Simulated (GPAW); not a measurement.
# Local fields in the response of RbCl

RbCl, cubic, space group Fm3̄m (No. 225), a = 6.548 Å. The response was computed with LDA in GPAW, in the random-phase approximation with local fields, on a mesh of 14 × 14 × 14 k-points, with Lorentzian lines of 0.20 eV full width, widened afterwards by a Gaussian of 0.28 eV to dampen the ripples of the k-mesh.

An outer field makes the electrons answer unevenly within the cell, and that unevenness acts back on them. Leaving it out gives the dashed curve.

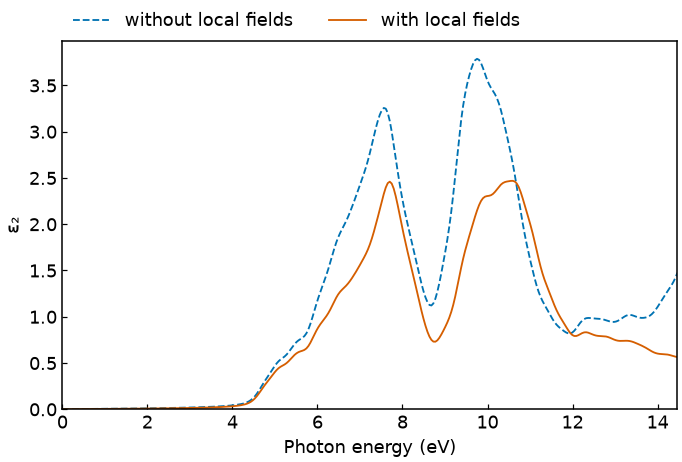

Local fields take the electrons' dielectric constant ε∞ from 2.71 to 2.29, a change of −15.4 %. Over the range shown they shrink the area under ε₂ by 26 %.

Small bumps, above all near the onset, can be left over from the k-mesh. The attraction between electron and hole is left out; with a gap this wide it binds excitons that shape the first part of a measured spectrum. LDA as a rule gives too small a gap, so direct absorption probably starts at a higher energy in the real crystal.

Measured cost of this study's runs, whether or not they are used above (GPAW, LDA, RbCl, 2 atoms, cutoff 450 eV), all on 1 thread of Arm Neoverse V1, shared host:

| run | k-mesh | local-field cutoff | wall time |
| --- | --- | --- | --- |
| SCF | 6×6×6 | – | 5.4 s |
| states at fixed density | 14×14×14 | – | 3.6 min |
| dielectric function | 14×14×14 | 120 eV | 45 s |

Each time is that of one step. Some steps read the files of earlier runs, which need not all be listed here.
